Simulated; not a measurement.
Single-point calculation of BaZrO$_{3}$

System: BaZrO$_{3}$ (Pm-3m, 5 atoms in the cell).
Method: DFT, r2SCAN, PAW with the program's default frozen-core files, scalar-relativistic; levels and slopes about the band extrema at the converged density, no spin polarisation.

The structure derives from an entry of the Crystallography Open Database. Figures and captions count atoms from 1; the log counts them from 0 in places.

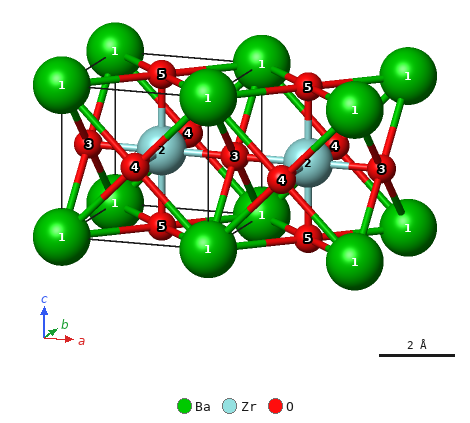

The structure (ball-and-stick view of the cell of the calculation, repeated 2 × 1 × 1, seen slightly off an axis; atoms are numbered from 1 in the order of the input).

### Input
```yaml
crystal:
  lattice:
    - [4.2051719887, 0.0, 0.0]
    - [0.0, 4.2051719887, 0.0]
    - [0.0, 0.0, 4.2051719887]
  atoms:
    - { symbol: Ba, position: [0.0, 0.0, 0.0] }
    - { symbol: Zr, position: [0.5, 0.5, 0.5] }
    - { symbol: O, position: [0.0, 0.5, 0.5] }
    - { symbol: O, position: [0.5, 0.0, 0.5] }
    - { symbol: O, position: [0.5, 0.5, 0.0] }
kpoints:
  mp_grid: { grid: [6, 6, 6] }
scf:
  occupations: { method: fixed }
hamiltonian:
  xc: r2scan
  pseudopotentials: { kind: paw }
output:
  eigenstates:
    kpoints:
      - [0.0, 0.0, 0.0]
      - [0.00334637, 0.0, 0.0]
      - [0.006692739, 0.0, 0.0]
      - [0.013385478, 0.0, 0.0]
      - [0.0, 0.00334637, 0.0]
      - [0.0, 0.006692739, 0.0]
      - [0.0, 0.013385478, 0.0]
      - [0.0, 0.0, 0.00334637]
      - [0.0, 0.0, 0.006692739]
      - [0.0, 0.0, 0.013385478]
      - [0.002366241, 0.002366241, 0.0]
      - [0.004732481, 0.004732481, 0.0]
      - [0.009464962, 0.009464962, 0.0]
      - [0.001932027, 0.001932027, 0.001932027]
      - [0.003864055, 0.003864055, 0.003864055]
      - [0.007728109, 0.007728109, 0.007728109]
      - [0.00136615, 0.00136615, -0.002732299]
      - [0.002732299, 0.002732299, -0.005464599]
      - [0.005464599, 0.005464599, -0.010929197]
      - [-0.5, -0.5, -0.5]
      - [-0.49665363, -0.5, -0.5]
      - [-0.493307261, -0.5, -0.5]
      - [-0.486614522, -0.5, -0.5]
      - [-0.5, -0.49665363, -0.5]
      - [-0.5, -0.493307261, -0.5]
      - [-0.5, -0.486614522, -0.5]
      - [-0.5, -0.5, -0.49665363]
      - [-0.5, -0.5, -0.493307261]
      - [-0.5, -0.5, -0.486614522]
      - [-0.497633759, -0.497633759, -0.5]
      - [-0.495267519, -0.495267519, -0.5]
      - [-0.490535038, -0.490535038, -0.5]
      - [-0.498067973, -0.498067973, -0.498067973]
      - [-0.496135945, -0.496135945, -0.496135945]
      - [-0.492271891, -0.492271891, -0.492271891]
      - [-0.49863385, -0.49863385, -0.502732299]
      - [-0.497267701, -0.497267701, -0.505464599]
      - [-0.494535401, -0.494535401, -0.510929197]
      - [0.0, 0.0, 0.0]
      - [0.00334637, 0.0, 0.0]
      - [0.006692739, 0.0, 0.0]
      - [0.013385478, 0.0, 0.0]
      - [0.0, 0.00334637, 0.0]
      - [0.0, 0.006692739, 0.0]
      - [0.0, 0.013385478, 0.0]
      - [0.0, 0.0, 0.00334637]
      - [0.0, 0.0, 0.006692739]
      - [0.0, 0.0, 0.013385478]
      - [0.002366241, 0.002366241, 0.0]
      - [0.004732481, 0.004732481, 0.0]
      - [0.009464962, 0.009464962, 0.0]
      - [0.001932027, 0.001932027, 0.001932027]
      - [0.003864055, 0.003864055, 0.003864055]
      - [0.007728109, 0.007728109, 0.007728109]
      - [0.00136615, 0.00136615, -0.002732299]
      - [0.002732299, 0.002732299, -0.005464599]
      - [0.005464599, 0.005464599, -0.010929197]
    de_dk: true
    e_range: [-3, 6.731883909897]
checkpoint:
  read: ck
```

Hardware: 1 thread of Intel Xeon @ 2.50GHz (Skylake/Cascade Lake), 12 GiB of memory available, shared host.

Launch command:
```bash
dft run input.yaml --threads 1 --pin off --max-ram 3072MiB --backend cpu --events-out ev --progress --plain --runs-dir out
```

### What the program printed
```
Engine: dft, x86_64-unknown-linux-gnu
Pseudopotentials: kind: paw
Pseudopotential: Ba, paw, valence charge 10, recommended cutoff 500 eV (meta_gga), Ba.paw
Pseudopotential: Zr, paw, valence charge 12, recommended cutoff 500 eV (meta_gga), Zr.paw
Pseudopotential: O, paw, valence charge 6, recommended cutoff 500 eV (meta_gga), O.paw
Functional definition: r2SCAN
  parameter k0 = 0.174
  parameter k1 = 0.065
  parameter a1 = 4.9479
  exchange = r2scan_x(k0 = k0, k1 = k1, a1 = a1)
  correlation = r2scan_c
Crystal: 5 atoms, lattice volume = 74.362 Å³
Basis set: ecut = 500 eV, 1863 PW (Γ), exchange–correlation on 128×128×128 points (64 copies of the dense FFT grid, shifted against one another)
Bands: 25, of which v1, the nominal top of the filled ones, is band 20 counted from 1 (19 counted from 0)
Symmetry: 48 space group operations
Space group: Pm-3m (ITA 221), of the structure as read, at distance tolerance 4.2e-5 Å
k-points: 20 of 216
Non-local potential: Ba, projectors of the file, l = 0: 3, l = 1: 2, l = 2: 2, l = 3: 2
Non-local potential: Zr, projectors of the file, l = 0: 3, l = 1: 2, l = 2: 2, l = 3: 2
Non-local potential: O, projectors of the file, l = 0: 2, l = 1: 2, l = 2: 1
PAW form: soft (Blöchl's): semilocal exchange-correlation on the pseudo side does not see the compensation charge
PAW frozen core: Ba, regenerated for the run's functional (the file was generated under x = pbe(κ = 0.804, μ = 0.2195149727645171), c = pbe(β = 0.06672455060314922))
PAW frozen core: Zr, regenerated for the run's functional (the file was generated under x = pbe(κ = 0.804, μ = 0.2195149727645171), c = pbe(β = 0.06672455060314922))
PAW frozen core: O, regenerated for the run's functional (the file was generated under x = pbe(κ = 0.804, μ = 0.2195149727645171), c = pbe(β = 0.06672455060314922))
PAW one-centre angular grid: Ba, 302 points (default); XC on 160 Gauss nodes
PAW one-centre angular grid: Zr, 590 points (default); XC on 160 Gauss nodes
PAW one-centre angular grid: O, 302 points (default); XC on 160 Gauss nodes
Initial density: read from a saved state, or passed on in memory by an earlier SCF of this step, an earlier step, the calling program or the single point that the run made first
Stability of the state it starts from, as read at its close in the unpolarized treatment: not read negative (Ritz values of 1 − χ₀K, real part plus size of imaginary part, from 0.93 to 0.98, by its mixing steps under the symmetry group of the SCF that read it)
Initial wavefunctions: pseudopotential atomic-orbital guess
Functional: x = r2scan, c = r2scan; τ floored in thin density (d = 2e-4 eV/Å³)
iter 1 solved again at ethr=1.42e-7 eV; its pass at ethr=3.10e-3 eV (dr2=5.68e-5 eV) is discarded
SCF iter   1: F=—  HF=-11875.423709 eV  |F-HF|=—  |Δ(HF+E_count)|=         —  Δρ=8.81e-7  dr2=3.52e-10  dr2_τ=4.32e-11  ethr=1.42e-7  ⟨swp⟩=3.0  Hψ=3536  notcnv=0  defer=55
eigensolver tolerance schedule: the retry pair's looser diagonalisation over-reported the residual by 161070.61 of it (diagonalisation noise at an unbounded share of the residual, at the tolerance the schedule requests for it); recorded, not acted on — ethr = c·dr2/N_el stays at c = 1.0e-1
preconditioner: auto → Resta (q_TF=auto, 2.460 Å⁻¹)  ε∞=3.4  [insulator: Δε(μ)=3.732 eV  Ē_g=17.017 eV  n_scr=18 (ndim 8)  ℏωp=26.5 eV  f_vac=0.000  ε∞_Penn≈3.4]
SCF iter   2: F=—  HF=-11875.423710 eV  |F-HF|=—  |Δ(HF+E_count)|=   9.33e-7  Δρ=8.37e-7  dr2=3.76e-10  dr2_τ=9.66e-11  ethr=1.00e-12  ⟨swp⟩=3.9  Hψ=1371  notcnv=0  defer=41
SCF iter   3: F=—  HF=-11875.423710 eV  |F-HF|=—  |Δ(HF+E_count)|=  8.19e-11  Δρ=3.79e-7  dr2=7.27e-11  dr2_τ=1.15e-11  ethr=1.00e-12  ⟨swp⟩=2.2  Hψ=620  notcnv=0  defer=41
SCF iter   4: F=—  HF=-11875.423710 eV  |F-HF|=—  |Δ(HF+E_count)|=  1.27e-11  Δρ=2.27e-7  dr2=2.60e-11  dr2_τ=2.97e-12  ethr=1.00e-12  ⟨swp⟩=1.0  Hψ=480  notcnv=0  defer=41
SCF iter   5: F=-11875.423710 eV  HF=-11875.423710 eV  |F-HF|=0.00e0  |Δ(HF+E_count)|=  7.28e-12  Δρ=1.10e-7  dr2=6.16e-12  dr2_τ=7.22e-13  ethr=1.00e-12  ⟨swp⟩=8.1  Hψ=2299  notcnv=0
SCF 1 converged in 5 iterations: F = -11875.423710 eV  dr2 = 6.16e-12
  greatest PAW one-centre occupation: 0.991 electrons in one spin orbital (limit 2), on the Zr atom at site 1 (counted from 0), in its partial waves of l = 1
NSCF: frozen V_eff on 57 k-points
SCF converged after 5 iterations
Free energy (F): -11875.423710 eV
Harris-Foulkes:  -11875.423710 eV  (|F-HF|=0.00e0)
Internal energy: -11875.423710 eV  (E = F + TS)
E sigma→0 (E₀):  -11875.423710 eV
Fermi energy:    9.393377 eV
--- Per-component energies (eV) ---
  E_band       = -125.891860
  E_kinetic    = 1035.258212
  E_local      = -1951.456191  (includes V_loc(G=0)·N_el)
  E_nonlocal   = 272.170601
  E_hartree    = 692.438741
  E_xc         = -538.165431
  E_vxc        = -682.775665  (∫ρ·V_xc dr)
  E_paw        = -8700.566106  (= ΣΔE_a)
  E_vpaw       = -224.272716  (= ΣTr[D̂ρ^β])
  E_aug_tail   = 0.003016  (compensation charges beyond the density's cutoff)
  E_vtau       = 40.303293  (kinetic-family band-sum trace: ∫τ·v_τ [+ j·A + Jᵃ·Aᵃ] dr)
  E_ewald      = -2684.916403
  E_core_change = -0.190148  (= ΣΔE_core)
  E_smearing   = -0.000000  (= −TS)
  E_closure    = 0.000000  (closes the sum)
  Σ components = -11875.423710   (vs F -11875.423710, Δ=0.00e0)
--- Band table (eV; the first three rows and the last of 20) ---
  k-point 0: bands = ["-39.1444", "-16.5737", "-16.5737", "-16.5737", "-16.4997", "-7.9001", "-7.6551", "-7.6551", "-1.2387", "-1.2387", "-1.2387", "7.9218", "7.9218", "7.9218", "8.3816", "8.3816", "8.3816", "9.1661", "9.1661", "9.1661", "13.1253", "13.1253", "13.1253", "14.6316", "14.6316"]
  k-point 1: bands = ["-39.1436", "-16.7057", "-16.5721", "-16.5721", "-16.4220", "-7.9054", "-7.6502", "-7.4599", "-1.2210", "-1.2210", "-1.1952", "7.4715", "7.8401", "7.8401", "8.1626", "8.1626", "8.2114", "8.5447", "9.0789", "9.0789", "13.2053", "13.7052", "13.7052", "15.0421", "15.0696"]
  k-point 2: bands = ["-39.1419", "-16.8713", "-16.5687", "-16.5687", "-16.3588", "-8.0028", "-7.6405", "-6.9544", "-1.1851", "-1.1851", "-1.1088", "6.3116", "7.6373", "7.6373", "7.8198", "7.8198", "7.8876", "7.9088", "8.9649", "8.9649", "13.3835", "14.8901", "14.8901", "15.9081", "16.0779"]
  k-point 19: bands = ["-39.1345", "-16.8303", "-16.8303", "-16.8303", "-16.3680", "-6.7010", "-6.7010", "-6.7010", "-1.7081", "-1.7081", "-1.7081", "5.6104", "5.6104", "5.9107", "6.8864", "6.8864", "6.8864", "9.3934", "9.3934", "9.3934", "16.0525", "16.0525", "16.0525", "16.8547", "16.8547"]
```

### Summary

| quantity | value |
| --- | --- |
| outcome | converged |
| space group (tolerance 0.01 Å) | Pm-3m (221) |
| electrons treated | 40 |
| free energy | −11875.4237 eV |
| Fermi energy | 9.393 eV |
| gap on the k-point mesh | 3.73 eV |
| wall time | 13 s |
| peak memory | 0.52 GiB |
